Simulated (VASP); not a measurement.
## Run report: AlN, band-structure run (part 1 of 2)

- system: AlN (P6₃mc, 4 atoms in the cell)
- method: Kohn-Sham DFT of a periodic cell, PBE, VASP PAW PBE potentials, recommended, no spin polarisation (VASP 6.6.1)

The structure derives from an entry of the Crystallography Open Database.

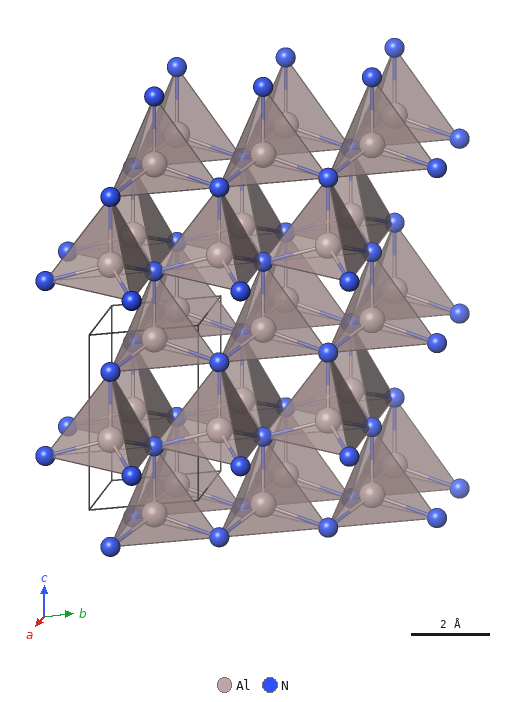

Figure 1. The structure (polyhedral view of the cell of the calculation, repeated 2 × 3 × 2, seen slightly off an axis; polyhedra are completed across the faces of the cell). An atom can appear more than once, as a periodic image.

INCAR
```
PREC = Accurate
ENCUT = 250
EDIFF = 1E-7
ISMEAR = 0
SIGMA = 0.02
LREAL = False
LASPH = True
NELM = 80
ALGO = Fast
ISIF = 2
LWAVE = False
LCHARG = False
GGA = PE
NBANDS = 16
```

KPOINTS
```
regular mesh
0
Gamma
  12 12 6
```

KPOINTS_OPT
```
path GMKGALHA,LM,KH
15
line-mode
reciprocal
 0.0000000000  0.0000000000  0.0000000000  G
 0.5000000000  0.0000000000  0.0000000000  M

 0.5000000000  0.0000000000  0.0000000000  M
 0.3333333333  0.3333333333  0.0000000000  K

 0.3333333333  0.3333333333  0.0000000000  K
 0.0000000000  0.0000000000  0.0000000000  G

 0.0000000000  0.0000000000  0.0000000000  G
 0.0000000000  0.0000000000  0.5000000000  A

 0.0000000000  0.0000000000  0.5000000000  A
 0.5000000000  0.0000000000  0.5000000000  L

 0.5000000000  0.0000000000  0.5000000000  L
 0.3333333333  0.3333333333  0.5000000000  H

 0.3333333333  0.3333333333  0.5000000000  H
 0.0000000000  0.0000000000  0.5000000000  A

 0.5000000000  0.0000000000  0.5000000000  L
 0.5000000000  0.0000000000  0.0000000000  M

 0.3333333333  0.3333333333  0.0000000000  K
 0.3333333333  0.3333333333  0.5000000000  H
```

POSCAR
```
AlN                                     
1.0
    2.9762609457      0.0000000000     -0.0000000000
   -1.4881304729      2.5775175856     -0.0000000000
    0.0000000000      0.0000000000      4.6954439022
  Al              N             
     2     2
Direct
     0.3333333300000021    0.6666666699999979    0.9967575564101546
     0.6666666699999979    0.3333333300000021    0.4967575564101546
     0.3333333300000021    0.6666666699999979    0.3832424435898480
     0.6666666699999979    0.3333333300000021    0.8832424435898479
```

Hardware: 1 thread of AMD EPYC (Zen 3), 1656 GiB of memory available, shared host.

Command:
```bash
cat potpaw_PBE.64/Al/POTCAR potpaw_PBE.64/N/POTCAR > POTCAR
mpirun -np 1 vasp_std > vasp.out
```

OSZICAR
```
N       E                     dE             d eps       ncg     rms          rms(c)
DAV:   1     0.105788221094E+02    0.10579E+02   -0.47842E+03  2512   0.500E+02
DAV:   2    -0.319196913146E+02   -0.42499E+02   -0.40710E+02  3456   0.134E+02
DAV:   3    -0.330731978715E+02   -0.11535E+01   -0.11529E+01  2664   0.214E+01
DAV:   4    -0.330766868165E+02   -0.34889E-02   -0.34888E-02  3312   0.138E+00
DAV:   5    -0.330767115420E+02   -0.24726E-04   -0.24726E-04  2664   0.111E-01    0.129E+01
RMM:   6    -0.291357637410E+02    0.39409E+01   -0.62212E+00  2432   0.134E+01    0.623E+00
RMM:   7    -0.290161826026E+02    0.11958E+00   -0.64621E-01  2547   0.450E+00    0.393E+00
RMM:   8    -0.290004926117E+02    0.15690E-01   -0.10409E-01  2486   0.226E+00    0.873E-01
RMM:   9    -0.289886489847E+02    0.11844E-01   -0.16542E-02  2814   0.750E-01    0.260E-01
RMM:  10    -0.289887344431E+02   -0.85458E-04   -0.76583E-04  2906   0.185E-01    0.259E-01
RMM:  11    -0.289907858462E+02   -0.20514E-02   -0.10923E-02  2875   0.564E-01    0.346E-01
RMM:  12    -0.289895246591E+02    0.12612E-02   -0.64003E-04  2665   0.154E-01    0.273E-01
RMM:  13    -0.289892210604E+02    0.30360E-03   -0.14843E-04  2779   0.745E-02    0.239E-01
RMM:  14    -0.289893137529E+02   -0.92692E-04   -0.83848E-06  2875   0.184E-02    0.248E-01
RMM:  15    -0.289893223556E+02   -0.86027E-05   -0.58040E-07  2961   0.505E-03    0.254E-01
RMM:  16    -0.289891158007E+02    0.20655E-03   -0.57487E-05  4035   0.406E-02    0.212E-01
RMM:  17    -0.289890295527E+02    0.86248E-04   -0.14432E-05  2921   0.209E-02    0.194E-01
RMM:  18    -0.289888657679E+02    0.16378E-03   -0.90885E-05  4203   0.512E-02    0.134E-01
RMM:  19    -0.289887439419E+02    0.12183E-03   -0.14362E-04  4233   0.636E-02    0.536E-02
RMM:  20    -0.289887230031E+02    0.20939E-04   -0.34801E-05  3901   0.315E-02    0.142E-02
RMM:  21    -0.289887217627E+02    0.12404E-05   -0.42710E-06  2912   0.116E-02    0.239E-03
RMM:  22    -0.289887218904E+02   -0.12771E-06   -0.39628E-07  2577   0.394E-03    0.632E-04
RMM:  23    -0.289887219280E+02   -0.37655E-07   -0.17224E-08  1520   0.975E-04
   1 F= -.28988722E+02 E0= -.28988722E+02  d E =-.149791E-12
       N       E                     dE             ncg
DAV:   1     0.592944145078E+04   -0.14937E+05     2504
DAV:   2     0.285732061523E+04   -0.30721E+04     3480
DAV:   3     0.277230412528E+04   -0.85016E+02     2768
DAV:   4     0.277202228291E+04   -0.28184E+00     3168
DAV:   5     0.277202001313E+04   -0.22698E-02     2760
DAV:   6     0.277201998591E+04   -0.27215E-04     3120
DAV:   7     0.277201998556E+04   -0.35317E-06     2336
DAV:   8     0.277201998553E+04   -0.29350E-07     2264
       N       E                     dE             ncg
DAV:   1     0.930994222238E+04   -0.23122E+05     2000
DAV:   2     0.713416508060E+04   -0.21758E+04     2712
DAV:   3     0.707851999827E+04   -0.55645E+02     2016
DAV:   4     0.707834512312E+04   -0.17488E+00     2536
DAV:   5     0.707834379259E+04   -0.13305E-02     2016
DAV:   6     0.707834377738E+04   -0.15211E-04     2544
DAV:   7     0.707834377719E+04   -0.18882E-06     1624
DAV:   8     0.707834377718E+04   -0.15017E-07     1728
```

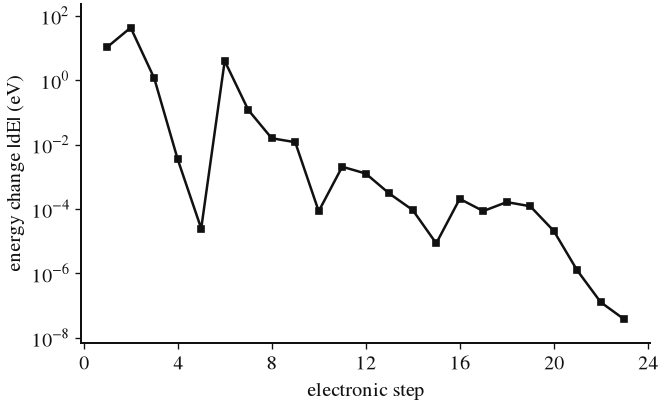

Figure 2. Convergence of the self-consistent field: energy change |dE| against the electronic step. It takes 23 electronic steps. The density is held fixed in the first few steps, and dE rises again when its update begins.

Parts of OUTCAR
```
PREC = Accurate
   ENCUT = 250
   EDIFF = 1E-7
   ISMEAR = 0
   LREAL = False
   LASPH = True
   NELM = 80
   ISIF = 2
   GGA = PE

 ion  position               nearest neighbor table
   1  0.333  0.667  0.997-   4 1.80   4 1.80   4 1.80   3 1.81   2 2.91   2 2.91   2 2.91   2 2.91
                             2 2.91   2 2.91
   2  0.667  0.333  0.497-   3 1.80   3 1.80   3 1.80   4 1.81   1 2.91   1 2.91   1 2.91   1 2.91
                             1 2.91   1 2.91
   3  0.333  0.667  0.383-   2 1.80   2 1.80   2 1.80   1 1.81
   4  0.667  0.333  0.883-   1 1.80   1 1.80   1 1.80   2 1.81

  LATTYP: Found a hexagonal cell.
 ALAT       =     2.9762609457
 C/A-ratio  =     1.5776317964

  Lattice vectors:

 A1 = (   2.9762609457,   0.0000000000,   0.0000000000)
 A2 = (  -1.4881304729,   2.5775175856,   0.0000000000)
 A3 = (   0.0000000000,   0.0000000000,   4.6954439022)

Analysis of symmetry for initial positions (statically):
=====================================================================
 Subroutine PRICEL returns:
 Original cell was already a primitive cell.

 Routine SETGRP: Setting up the symmetry group for a
 hexagonal supercell.

 Subroutine GETGRP returns: Found 12 space group operations
 (whereof  6 operations were pure point group operations)
 out of a pool of 24 trial point group operations.

The static configuration has the point symmetry C_3v.
 The point group associated with its full space group is C_6v.

Analysis of symmetry for dynamics (positions and initial velocities):
=====================================================================
 Subroutine PRICEL returns:
 Original cell was already a primitive cell.

 Routine SETGRP: Setting up the symmetry group for a
 hexagonal supercell.

 Subroutine GETGRP returns: Found 12 space group operations
 (whereof  6 operations were pure point group operations)
 out of a pool of 24 trial point group operations.

The dynamic configuration has the point symmetry C_3v.
 The point group associated with its full space group is C_6v.

 Subroutine INISYM returns: Found 12 space group operations
 (whereof  6 operations are pure point group operations),
 and found     1 'primitive' translations

----------------------------------------------------------------------------------------

                                     Primitive cell

  volume of cell :      36.0205

  direct lattice vectors                    reciprocal lattice vectors
     2.976260946  0.000000000  0.000000000     0.335992044  0.193985097  0.000000000
    -1.488130473  2.577517586  0.000000000     0.000000000  0.387970195  0.000000000
     0.000000000  0.000000000  4.695443902     0.000000000  0.000000000  0.212972409

  length of vectors
     2.976260946  2.976260944  4.695443902     0.387970195  0.387970195  0.212972409

  position of ions in fractional coordinates (direct lattice)
     0.333333330  0.666666670  0.996757556
     0.666666670  0.333333330  0.496757556
     0.333333330  0.666666670  0.383242444
     0.666666670  0.333333330  0.883242444

  ion indices of the primitive-cell ions
   primitive index   ion index
                 1           1
                 2           2
                 3           3
                 4           4

----------------------------------------------------------------------------------------

 KPOINTS: regular mesh

Automatic generation of k-mesh.
 Grid dimensions read from file:
 generate k-points for:   12   12    6

 Generating k-lattice:

  Cartesian coordinates                     Fractional coordinates (reciprocal lattice)
     0.027999337  0.016165425  0.000000000     0.083333333  0.000000000  0.000000000
     0.000000000  0.032330850  0.000000000     0.000000000  0.083333333  0.000000000
     0.000000000  0.000000000  0.035495402     0.000000000  0.000000000  0.166666667

  Length of vectors
     0.032330850  0.032330850  0.035495402

  Shift w.r.t. Gamma in fractional coordinates (k-lattice)
     0.000000000  0.000000000  0.000000000

 Subroutine IBZKPT returns following result:
 ===========================================

 Found     76 irreducible k-points:

 Following reciprocal coordinates:
            Coordinates               Weight
  0.000000  0.000000  0.000000      1.000000
  0.083333 -0.000000  0.000000      6.000000
  0.166667  0.000000  0.000000      6.000000
  0.250000  0.000000  0.000000      6.000000
  0.333333  0.000000  0.000000      6.000000
  0.416667  0.000000  0.000000      6.000000
  0.500000  0.000000  0.000000      3.000000
  0.083333  0.083333  0.000000      6.000000
  0.166667  0.083333  0.000000     12.000000
  0.250000  0.083333  0.000000     12.000000
  0.333333  0.083333  0.000000     12.000000
  0.416667  0.083333  0.000000     12.000000
  0.166667  0.166667  0.000000      6.000000
  0.250000  0.166667  0.000000     12.000000
  0.333333  0.166667  0.000000     12.000000
  0.416667  0.166667  0.000000      6.000000
  0.250000  0.250000  0.000000      6.000000
  0.333333  0.250000  0.000000     12.000000
  0.333333  0.333333  0.000000      2.000000
  0.000000  0.000000  0.166667      2.000000
  0.083333 -0.000000  0.166667     12.000000
  0.166667  0.000000  0.166667     12.000000
  0.250000  0.000000  0.166667     12.000000
  0.333333  0.000000  0.166667     12.000000
 [... further k-points ...]
```

The PBE band structure behind this (4 atoms in its input) took 27 s (wall time) on one MPI rank of AMD EPYC 7R13 (Zen 3). The machine was shared with other jobs, which can slow a run.
